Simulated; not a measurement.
Single-point calculation, with input and output: Cr4N4

System: Cr4N4, multiplicity 5.
Method: UKS PBE0-D4/def2-TZVP.

The geometry comes from this level: PBE-D4/def2-SVP.

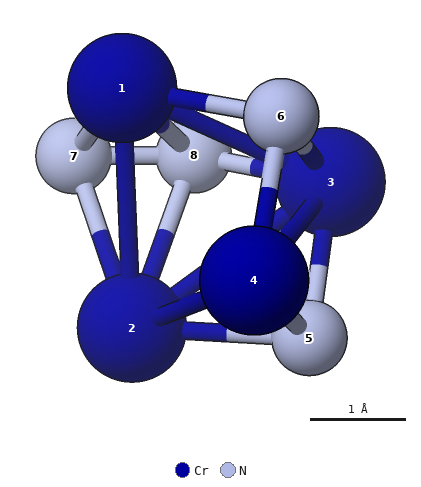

The input geometry (ball-and-stick view, seen at a tilt; atoms are numbered from 1 in the order of the input). Sticks mark near contacts.

**Input**
```yaml
crystal:
  periodic: [false, false, false]
  atoms:
    - {symbol: Cr, position_ang: [0.622419, 1.191968, 0.908316]}
    - {symbol: Cr, position_ang: [-0.698754, 0.558858, -1.297821]}
    - {symbol: Cr, position_ang: [0.469796, -1.260993, 0.135358]}
    - {symbol: Cr, position_ang: [-1.825993, -0.197751, 0.890238]}
    - {symbol: N, position_ang: [-1.139002, -1.176726, -0.573071]}
    - {symbol: N, position_ang: [-0.098087, -0.345375, 1.615004]}
    - {symbol: N, position_ang: [1.268875, 1.249107, -0.914758]}
    - {symbol: N, position_ang: [1.400757, -0.019091, -0.763267]}
basis:
  gaussian: {orbitals: def2-TZVP, initial_orbitals: start.molden}
magnetization: {spin_polarized: true, initial_magnetization: 4}
hamiltonian: {xc: pbe0, dispersion: d4}
scf: {omitted_lower_state_checks: [starts]}
output: {orbitals: {seedname: orbitals}}
```

Run on 4 threads of Arm Neoverse V1, 23 GiB of memory available, shared host.

Launch command:
```bash
dft run in.yaml --threads 4 --pin off --events-out ev --progress --plain --max-ram 6963MiB
```

**Output**
```
Functional definition: PBE0
  name "PBE0"
  cite "Adamo & Barone, J. Chem. Phys. 110, 6158 (1999) doi:10.1063/1.478522"
  cite "Perdew, Burke & Ernzerhof, Phys. Rev. Lett. 77, 3865 (1996) doi:10.1103/PhysRevLett.77.3865"
  parent pbe
  parameter a = 0.25
  parameter kappa = 0.804
  parameter beta = 0.06672455060314922
  exchange = (1 - a)*pbe_x(kappa = kappa, mu = beta*pi^2/3) + a*exact_x
  correlation = pbe_c(beta = beta)
these checks for a lower state are left out or cut short: starts
2576 factors; their error is unknown
mean field evaluation 1: about -119611.2205 eV, gradient 1.2e2 eV
mean field evaluation 2: about -119616.5296 eV, gradient 6.6e0 eV
mean field evaluation 4: about -119617.5847 eV, gradient 2.0e0 eV
mean field evaluation 8: about -119618.2620 eV, gradient 5.0e-4 eV
mean field -119618.26199458 eV, -4395.8900481306 hartree, gradient 2.0e-5 eV, S^2 11.210447; 0 other end points of the search recorded, 0 dependent functions left out
reference -119618.26203587 eV, -4395.8900496481 hartree; 64, 60 occupied and 240, 244 virtual orbitals, 2576 factors
Total energy: -119618.78772568 eV, -4395.9093683924 hartree
Checks for a lower state left out: starts
```

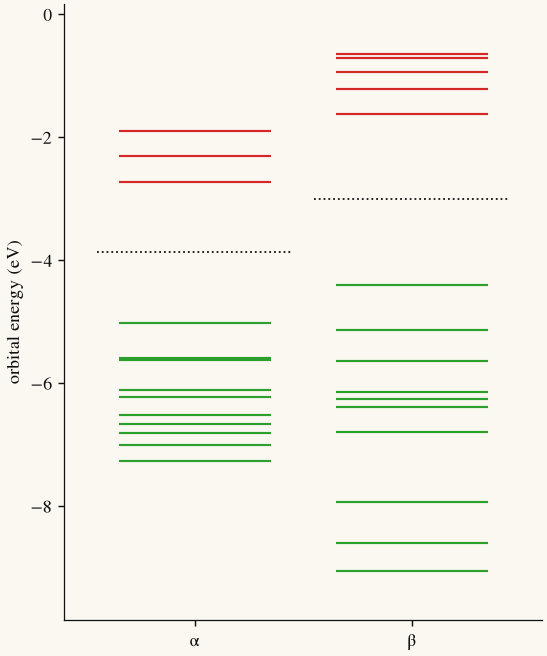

Orbital energies near the frontier for α and β spins; the dotted line parts filled from empty levels, and levels within 0.02 eV of each other stand side by side. α: highest filled −5.03 eV, lowest empty −2.72 eV, 2.31 eV apart; β: highest filled −4.41 eV, lowest empty −1.62 eV, 2.79 eV apart.

**Summary**

| quantity | value |
| --- | --- |
| outcome | converged |
| total energy | −119618.7877 eV |
| mean-field energy | −119618.2620 eV |
| dispersion energy | −0.5257 eV |
| ⟨S²⟩ | 11.210 |
| SCF solution under orbital rotations | stable |
| HOMO (either spin) | −4.41 eV |
| LUMO (either spin) | −2.72 eV |
| wall time | 1.7 min (CPU time 6.8 min) |
| peak memory | 2.1 GiB |

**Notes**

⟨S²⟩ is 11.21 against 6.00 for a pure state: the solution is spin-contaminated.
